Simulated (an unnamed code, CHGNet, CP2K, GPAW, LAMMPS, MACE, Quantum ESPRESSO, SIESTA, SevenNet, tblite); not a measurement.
# Amorphous 59Ga2O3-41P2O5 (mol %) (64 atoms) in GPAW

Aim: run amorphous 59Ga2O3-41P2O5 (mol %) (64 atoms) in GPAW and see how near its forces come to a plane-wave reference.

Method: the method is named at each step, in GPAW 26.7.0.

## (1) Set-up

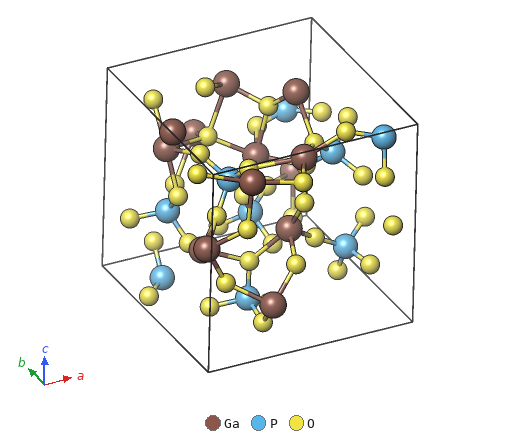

The cell as given, slightly off an axis (gallium brown, phosphorus blue, oxygen yellow). Bonds to atoms that aren't drawn are left out.

The cell holds 64 atoms: 13 Ga, 9 P and 42 O. Cell: a = 9.037 Å, b = 9.037 Å, c = 9.037 Å, α = 90.0°, β = 90.0°, γ = 90.0°. 64 atoms (13 Fe, 9 P, 42 O) placed at random at 3.33 g/cm³, melted at 5000 K for 10 ps at fixed volume with the Morse and Coulomb pair potential with partial charges (Pedone, Malavasi, Menziani, Cormack and Segre, J. Phys. Chem. B 110, 11780 (2006)). Quenched from 5000 K to 300 K at 100 K/ps and fixed volume, held 10 ps at zero pressure, then minimised at fixed cell. Then Fe was replaced by Ga and the cell scaled by 1.005 (the potential has no terms for the new elements, so the cell is a start for a DFT relaxation).

The yardstick, on the same geometry:

```
method                                           : Kohn-Sham DFT, PBE, SSSP efficiency 1.3.0 pseudopotentials, plane waves (Quantum ESPRESSO 7.5); sssp-pbe-1.3.0-efficiency, cutoffs 60/480 Ry, Γ point
r.m.s. force component                           : 1.059 eV/Å
longest force                                    : 3.454 eV/Å
pressure                                         : -0.4717 GPa
gap (highest filled to lowest empty level) : 1.376 eV
time                                             : 4.8 min on 2 MPI ranks of Arm Neoverse V2, shared host
CPU time                                         : 9.7 min
```

## (2) PBE, LCAO dzp, h 0.18 Å

Method: Kohn-Sham DFT, PBE, PAW, atomic orbitals (dzp).

run.py reads:

```python
import numpy as np
from ase.io import read
from gpaw import GPAW, FermiDirac

atoms = read("structure.xyz")
atoms.calc = GPAW(
    mode="lcao",
    basis="dzp",
    h=0.18,
    xc="PBE",
    kpts={"size": (1, 1, 1), "gamma": True},
    occupations=FermiDirac(0.05),
    maxiter=200,
    symmetry={"point_group": False},
    txt="gpaw.txt",
)
energy = atoms.get_potential_energy(force_consistent=True)
forces = atoms.get_forces()
print(f"energy {energy:.6f} eV")
print("forces (eV/A)")
for i, (a, f) in enumerate(zip(atoms, forces)):
    print(f"{i:4d} {a.symbol:2s} {f[0]:10.5f} {f[1]:10.5f} {f[2]:10.5f}")
print(f"Fermi level {atoms.calc.get_fermi_level():.4f} eV")
for k in range(len(atoms.calc.get_ibz_k_points())):
    for s in range(atoms.calc.get_number_of_spins()):
        e = atoms.calc.get_eigenvalues(kpt=k, spin=s)
        n = np.searchsorted(e, atoms.calc.get_fermi_level())
        print(f"k {k} spin {s} levels about the Fermi level:", np.round(e[max(n - 6, 0):n], 4).tolist(), "|", np.round(e[n:n + 6], 4).tolist())
```

structure.xyz reads:

```xyz
64
Lattice="9.03743 0.00000 0.00000 0.00000 9.03743 0.00000 0.00000 0.00000 9.03743" Properties=species:S:1:pos:R:3 pbc="T T T"
Ga 1.44554 6.65209 6.27758
Ga 2.95723 0.27673 2.17621
Ga 0.61590 1.54540 4.64940
Ga 5.10832 6.04767 5.34916
Ga 5.02987 1.89578 7.52140
Ga 0.38418 4.19481 8.62695
Ga 4.42906 7.38250 8.08407
Ga 8.28497 8.81402 2.33979
Ga 1.66433 3.87679 3.08294
Ga 2.16971 0.79349 7.70956
Ga 4.84424 2.63965 3.91420
Ga 3.86043 8.92898 5.14935
Ga 6.10515 4.69820 8.73549
P 7.65154 3.14864 2.11376
P 5.46295 7.03871 2.14314
P 7.59126 8.31923 5.57754
P 1.61878 7.04721 0.11758
P 1.62240 6.76560 3.32677
P 3.30589 3.06062 0.90410
P 7.92944 0.71161 8.34860
P 2.71096 3.74791 6.11500
P 7.39443 3.93300 6.07116
O 1.88783 3.54999 0.60307
O 6.31283 3.21389 2.82628
O 7.65217 3.76174 0.69145
O 2.06876 5.76651 2.27409
O 4.49712 3.56102 0.10800
O 3.47778 3.32180 2.41390
O 4.82662 6.43555 3.39265
O 8.17228 0.22006 4.51474
O 7.97119 1.66334 2.00242
O 4.07272 0.12490 7.58340
O 6.29177 3.43386 7.03546
O 1.46768 7.89700 7.84169
O 2.96925 6.40284 8.82044
O 7.68308 0.08884 6.92846
O 5.90171 5.93669 1.17613
O 8.84394 3.81389 2.80260
O 5.62553 6.07930 7.46817
O 6.56922 1.33700 8.61104
O 1.79086 8.15429 1.13483
O 8.34715 4.53561 7.09547
O 3.97050 4.25699 5.42869
O 0.14550 1.60197 8.15962
O 3.51538 7.10993 6.05670
O 2.53762 7.92339 3.67335
O 1.45765 1.45774 2.93057
O 6.62426 7.90802 2.56555
O 1.87563 0.54577 5.76895
O 6.13027 7.92131 5.42951
O 4.53851 7.92357 1.28368
O 8.22768 8.65894 0.31007
O 8.15773 2.78967 5.41143
O 4.96191 1.64707 5.60158
O 2.97765 2.62989 7.13342
O 6.72349 4.88690 5.11799
[... 4 atom lines left out ...]
O 4.24958 0.87274 3.38470
O 8.62704 7.22262 5.80745
O 1.93808 4.77583 6.91553
O 3.20648 1.55417 0.63370
```

Launch:

```sh
$ OMP_NUM_THREADS=1 python run.py > output.txt
```

Log:

```text
energy -379.456244 eV
forces (eV/A)
   0 Ga    0.22824    0.63333   -0.75018
   1 Ga   -0.51382   -0.60135    0.39127
   2 Ga    0.31742   -0.46526    0.72314
   3 Ga    0.43726    0.18322    0.19492
   4 Ga    0.78909   -0.24219   -0.83172
   5 Ga   -0.07432   -0.55618   -0.24632
   6 Ga   -0.42845   -0.46058    1.19676
   7 Ga   -0.34609    0.04324   -0.67288
   8 Ga    0.24776    0.49385   -0.50802
   9 Ga   -1.17696   -0.14847   -0.96193
  10 Ga    0.10169   -1.09019    0.54550
  11 Ga   -0.74585    1.07426    0.06602
  12 Ga   -0.19771    0.88408    0.07030
  13 P     0.82772   -2.60644    2.02146
  14 P     0.75667   -0.04620   -0.56047
  15 P     1.57801   -1.32217    1.51728
  16 P     2.69048    0.00261    0.26599
  17 P    -0.33835    0.57361   -0.51351
  18 P    -0.66433    0.15809   -0.44061
  19 P     0.08108   -0.38046    0.15522
  20 P     0.08138   -0.25375    0.07653
  21 P     1.17931   -2.07811   -0.88837
  22 O    -1.90356    1.32424   -0.12535
  23 O    -1.97744    1.28408    0.69918
[...]
56 O    -3.05617    0.73316   -0.57279
  57 O    -0.58228   -1.59162    2.98715
  58 O    -2.47943   -1.34120    0.32443
  59 O    -1.62670   -0.68456   -2.44552
  60 O     0.79228   -0.32946    0.92656
  61 O     0.68004   -2.12647    0.19968
  62 O    -1.73564    2.41302    1.83328
  63 O    -0.00308   -3.08082   -0.99325
Fermi level 4.7035 eV
k 0 spin 0 levels about the Fermi level: [3.4804, 3.5707, 3.6661, 3.7955, 4.0596, 4.1109] | [5.2808, 6.6262, 7.0443, 7.0682, 7.3569, 7.473]
```

gpaw.txt:

```text
Input parameters:
  mode=LCAO(),
  basis={'default': 'dzp'},
  h=0.18,
  kpts=MonkhorstPack(size=(1, 1, 1), gamma=True),
  maxiter=200,
  occupations=Occupations(name='fermi-dirac', width=0.05, fixmagmom=False),
  symmetry=Symmetry(point_group=False),
  xc=XC(name='PBE')
Unit cell  # Å
| periodic |        x |        y |        z |  lengths |    angles |
|----------|----------|----------|----------|----------|-----------|
|      yes | 9.037430 | 0.000000 | 0.000000 | 9.037430 | 90.000000 |
|      yes | 0.000000 | 9.037430 | 0.000000 | 9.037430 | 90.000000 |
|      yes | 0.000000 | 0.000000 | 9.037430 | 9.037430 | 90.000000 |
Number of symmetries: 1
Symmetry operations  # r_c * U_cc + t_c -> r_c
|   | kind |            matrix            |
|---|------|------------------------------|
| 0 |  E   |  1, 0, 0,  0, 1, 0,  0, 0, 1 |
BZ-sampling:
  Number of BZ points: 1
  Number of IBZ points: 1
  Monkhorst-Pack size: [1, 1, 1]
  Monkhorst-Pack shift: [0, 0, 0]
[... lines left out ...]
eigensolver:
density mixing:
  MSR1-Mixer
occupation numbers:
  Fermi-Dirac:
    width: 0.0500  # eV
FastPoissonSolver using
    Stencil: 6*3+1=19 point O(h^6) finite-difference Laplacian
xc functional:
  name: PBE with 2 nearest neighbor stencil
interpolation: tri-quintic # 5. degree polynomial
convergence criteria:
- Maximum [total energy] change in last 3 cyles: 0.0005 eV / valence electron
- Maximum integral of absolute [dens]ity change: 0.0001 electrons / valence electron
- Maximum integral of absolute [eigenst]ate change: 4e-08 eV^2 / valence electron
maximum number of iterations: 200
SCF iterations
|iter     |      energy | eigst |  dens |
|---------|-------------|-------|-------|
|iter:   1| -424.278297 |      c|       |
|iter:   2| -413.247083 |      c| -0.77 |
|iter:   3| -379.655543 |      c| -0.82 |
|iter:   4| -379.473438 |      c| -1.47 |
|iter:   5| -379.513700 |      c| -1.78 |
|iter:   6| -379.457708c|      c| -2.34 |
|iter:   7| -379.456744c|      c| -2.85 |
|iter:   8| -379.456261c|      c| -3.16 |
|iter:   9| -379.456240c|      c| -3.79 |
|iter:  10| -379.456231c|      c| -4.18c|
Converged in 10 steps
Energy contributions relative to reference atoms: (reference = -856942.749452)
Energy contributions:
  Kinetic:         561.228107
  Coulomb:        -458.083861
  Zero:              6.227628
  External:          0.000000
  Xc:             -488.828093
  Entropy:          -0.000025
  Spinorbit:         0.000000
  ----------------------------
  Free energy:    -379.456244
  Extrapolated:   -379.456231
dipole moment: (-22.254375, -34.845667, -18.623163)  # |e|*Ang
Fermi level: 4.704
Eigenvalues  # (at kpt = [0.000, 0.000, 0.000])
| band index |      eig [eV] | occ [0-2] |
|------------|---------------|-----------|
|          0 |       -18.592 |     2.000 |
|        ... |               |           |
|        160 |         3.393 |     2.000 |
|        161 |         3.421 |     2.000 |
[...]
|        175 |         7.972 |     0.000 |
|        ... |               |           |
|        205 |        12.715 |     0.000 |
Gap: 1.170 eV
Transition (v -> c):
  (s=0, k=0, n=167, [0.00, 0.00, 0.00]) -> (s=0, k=0, n=168, [0.00, 0.00, 0.00])
No difference between direct/indirect transitions
```

Hardware: 1 thread of Arm Neoverse V2, shared host.

Banners, paths, timers and routine set-up lines are dropped from the logs unmarked, and long logs keep their key lines alone; longer cuts are marked.

Against the reference:

| Quantity | Value |
| --- | --- |
| r.m.s. force component | 1.383 eV/Å |
| r.m.s. difference of force components | 454.1 meV/Å |
| longest difference of force vectors | 1265 meV/Å |
| force difference over r.m.s. force | 42.88 % |
| slope of forces against the reference's | 1.261 |
| correlation of force components | 0.9655 |
| gap (highest filled to lowest empty level) | 1.17 eV |
| gap difference | -0.2057 eV |

This run lies far from the reference in forces at the same functional. Basis and potentials both differ; the latter hold 336 valence electrons against the reference's 466.

Length of the force difference by element (eV/Å):

| element | atoms | mean | most |
| --- | --- | --- | --- |
| Ga | 13 | 0.50 | 0.76 |
| O | 42 | 0.87 | 1.3 |
| P | 9 | 0.26 | 0.45 |

Levels nearest the highest filled one (eV from it): -0.63, -0.54, -0.44, -0.32, -0.05, 0.00, 1.17, 2.52, 2.93, 2.96, 3.25, 3.36.

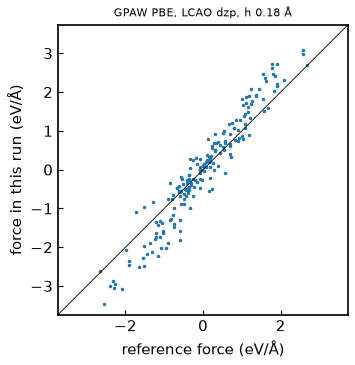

Force components against those of the reference; the line marks equality.

A closer look about Ga12, which has 7 bonded neighbours where the commonest count for Ga is 5: 9 atoms, nearest first, numbered in the order of the input, with positions taken from that point.

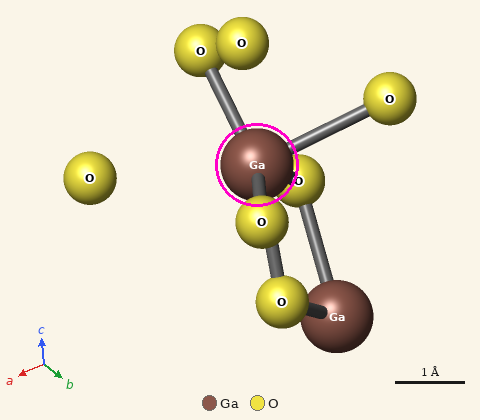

The atoms of the table, within 3.1 Å (arrows a, b, c point along x, y, z); some may hide others; the central atom is ringed.

| atom | x | y | z | distance (Å) | bonds | Fx | Fy | Fz (eV/Å) |
| --- | --- | --- | --- | --- | --- | --- | --- | --- |
| Ga12 | 0.00 | 0.00 | 0.00 | 0.00 | 7 | -0.75 | 1.07 | 0.07 |
| O61 | 0.39 | 0.98 | -1.76 | 2.06 | 3 | 0.79 | -0.33 | 0.93 |
| O45 | -0.35 | -1.82 | 0.91 | 2.06 | 4 | 0.86 | 0.50 | -0.25 |
| O54 | 1.10 | 1.76 | 0.45 | 2.12 | 3 | 0.02 | -0.68 | -0.26 |
| O49 | -1.98 | 0.65 | 0.62 | 2.18 | 3 | 0.51 | -0.49 | 0.62 |
| O46 | -1.32 | -1.01 | -1.48 | 2.22 | 3 | 2.28 | 2.36 | 0.31 |
| O32 | 0.21 | 0.23 | 2.43 | 2.45 | 4 | -0.35 | 1.61 | -0.21 |
| O50 | 2.27 | -1.01 | 0.28 | 2.50 | 3 | -1.80 | -0.62 | -0.47 |
| Ga2 | -0.90 | 0.39 | -2.97 | 3.13 | 6 | -0.51 | -0.60 | 0.39 |

Atoms are counted from 1 here, from 0 in the log.

Forces lie 43 % from the reference's.

## (3) PBE, LCAO szp(dzp), h 0.18 Å

Method: Kohn-Sham DFT, PBE, PAW, atomic orbitals (szp(dzp)).

Changes to run.py since step 2:

```diff
@@ -7,3 +7,3 @@
     mode="lcao",
-    basis="dzp",
+    basis="szp(dzp)",
     h=0.18,
```

structure.xyz is that of step 2.

Log:

```text
energy -354.077392 eV
forces (eV/A)
   0 Ga    0.19213    0.70811   -0.77274
   1 Ga   -0.55562   -0.77733    0.23160
   2 Ga    0.13619   -0.33709    1.01809
   3 Ga    0.54446    0.02915    0.22811
   4 Ga    0.84582   -0.03719   -0.81349
   5 Ga    0.00849   -0.80064   -0.38977
   6 Ga   -0.48758   -0.48046    1.53061
   7 Ga   -0.25890   -0.03688   -0.66847
   8 Ga    0.18506    0.70025   -0.53062
   9 Ga   -1.51075   -0.13655   -0.73642
  10 Ga    0.12128   -0.96367    0.56652
  11 Ga   -0.74573    1.14866   -0.03079
[...]
59 O    -1.82371   -0.80519   -2.63656
  60 O     0.92490   -0.28245    0.96625
  61 O     0.69588   -2.18741    0.21587
  62 O    -1.91581    2.58071    2.13112
  63 O    -0.04903   -3.32922   -1.12570
Fermi level 4.9728 eV
k 0 spin 0 levels about the Fermi level: [3.7741, 3.8867, 3.964, 4.0902, 4.392, 4.4219] | [5.5018, 6.8748, 7.3395, 7.3452, 7.5997, 7.7554]
```

gpaw.txt:

```text
Input parameters:
  mode=LCAO(),
  basis={'default': 'szp(dzp)'},
  h=0.18,
  kpts=MonkhorstPack(size=(1, 1, 1), gamma=True),
  maxiter=200,
  occupations=Occupations(name='fermi-dirac', width=0.05, fixmagmom=False),
  symmetry=Symmetry(point_group=False),
  xc=XC(name='PBE')
[... lines left out ...]
  Fermi-Dirac:
[... lines left out ...]
convergence criteria:
- Maximum [total energy] change in last 3 cyles: 0.0005 eV / valence electron
[... lines left out ...]
Converged in 10 steps
[... lines left out ...]
  Free energy:    -354.077392
[... lines left out ...]
Fermi level: 4.973
[... lines left out ...]
|          0 |       -18.664 |     2.000 |
|        ... |               |           |
|        160 |         3.711 |     2.000 |
|        161 |         3.749 |     2.000 |
[...]
|        175 |         8.272 |     0.000 |
|        ... |               |           |
|        205 |        12.958 |     0.000 |
Gap: 1.080 eV
Transition (v -> c):
  (s=0, k=0, n=167, [0.00, 0.00, 0.00]) -> (s=0, k=0, n=168, [0.00, 0.00, 0.00])
No difference between direct/indirect transitions
```

Hardware: 1 thread.

Compared with the plane-wave run:

* r.m.s. force component: 1.505 eV/Å
* r.m.s. difference of force components: 581.2 meV/Å
* longest difference of force vectors: 1737 meV/Å
* force difference over r.m.s. force: 54.88 %
* slope of forces against the reference's: 1.359
* correlation of force components: 0.9563
* gap (highest filled to lowest empty level): 1.08 eV
* gap difference: -0.2957 eV

This is a coarse setting, run to see what it loses.

Against the first run (43 %), the force difference from the reference is 55 %, with 576 basis functions against 832: the smaller basis costs accuracy.

## (4) PBE, LCAO dzp, h 0.22 Å

Method: Kohn-Sham DFT, PBE, PAW, atomic orbitals (dzp).

Changes to run.py since step 3:

```diff
@@ -7,4 +7,4 @@
     mode="lcao",
-    basis="szp(dzp)",
-    h=0.18,
+    basis="dzp",
+    h=0.22,
     xc="PBE",
```

structure.xyz is that of step 3.

Log:

```text
energy -366.021890 eV
forces (eV/A)
   0 Ga    0.22861    0.64134   -0.74372
   1 Ga   -0.51603   -0.59913    0.39471
   2 Ga    0.31977   -0.45993    0.73267
   3 Ga    0.43747    0.18632    0.19854
   4 Ga    0.78473   -0.23171   -0.81062
   5 Ga   -0.07192   -0.58137   -0.25914
   6 Ga   -0.42470   -0.46316    1.20490
   7 Ga   -0.33808    0.04721   -0.67012
   8 Ga    0.25886    0.50034   -0.50335
   9 Ga   -1.18323   -0.14039   -0.94833
  10 Ga    0.09957   -1.07693    0.54748
  11 Ga   -0.75607    1.07640    0.06906
[...]
59 O    -1.45779   -0.69892   -2.52226
  60 O     0.46305   -0.50059    0.87453
  61 O     0.88523   -2.14083   -0.09667
  62 O    -1.86980    2.56073    1.74836
  63 O     0.27258   -3.17384   -1.22179
Fermi level 4.7089 eV
k 0 spin 0 levels about the Fermi level: [3.4898, 3.5806, 3.6748, 3.8039, 4.0674, 4.1209] | [5.2821, 6.6344, 7.053, 7.0748, 7.3654, 7.4816]
```

gpaw.txt:

```text
Input parameters:
  mode=LCAO(),
  basis={'default': 'dzp'},
  h=0.22,
  kpts=MonkhorstPack(size=(1, 1, 1), gamma=True),
  maxiter=200,
  occupations=Occupations(name='fermi-dirac', width=0.05, fixmagmom=False),
  symmetry=Symmetry(point_group=False),
  xc=XC(name='PBE')
[... lines left out ...]
  Fermi-Dirac:
[... lines left out ...]
convergence criteria:
- Maximum [total energy] change in last 3 cyles: 0.0005 eV / valence electron
[... lines left out ...]
Converged in 10 steps
[... lines left out ...]
  Free energy:    -366.021890
[... lines left out ...]
Fermi level: 4.709
[... lines left out ...]
|          0 |       -18.600 |     2.000 |
|        ... |               |           |
|        160 |         3.402 |     2.000 |
|        161 |         3.431 |     2.000 |
[...]
|        175 |         7.982 |     0.000 |
|        ... |               |           |
|        205 |        12.724 |     0.000 |
Gap: 1.161 eV
Transition (v -> c):
  (s=0, k=0, n=167, [0.00, 0.00, 0.00]) -> (s=0, k=0, n=168, [0.00, 0.00, 0.00])
No difference between direct/indirect transitions
```

Hardware: 1 thread.

Compared with the plane-wave run:

```
r.m.s. force component                           : 1.392 eV/Å
r.m.s. difference of force components            : 475.6 meV/Å
longest difference of force vectors              : 1460 meV/Å
force difference over r.m.s. force               : 44.91 %
slope of forces against the reference's          : 1.264
correlation of force components                  : 0.961
gap (highest filled to lowest empty level) : 1.161 eV
gap difference                                   : -0.2144 eV
energy less the same-level run's                 : 209.9 meV/atom
r.m.s. force difference from the same-level run  : 135.4 meV/Å
```

This is a coarse setting, run to see what it loses.

Against the first run (43 %), the force difference from the reference is 45 %: the change moves forces by 135 meV/Å r.m.s., so most of the difference comes from elsewhere.

The forces add up to 2.1 eV/Å instead of zero, usually a sign of too coarse a grid.

(Part 1 of 2 ends here.)

[Also dropped from logs without a mark: logging warnings of Python, and SIESTA's first energy breakdown and zero terms.]

[Logs are printed without paths, hosts, clocks, repeated set-up lines and the standing remarks that a program may print on its own settings, such as how far it seeks lower states.]

[Hosts, paths, dates, database ids (printed as entryN), source tags and the programs' standing remarks are cut or masked in the printed files.]
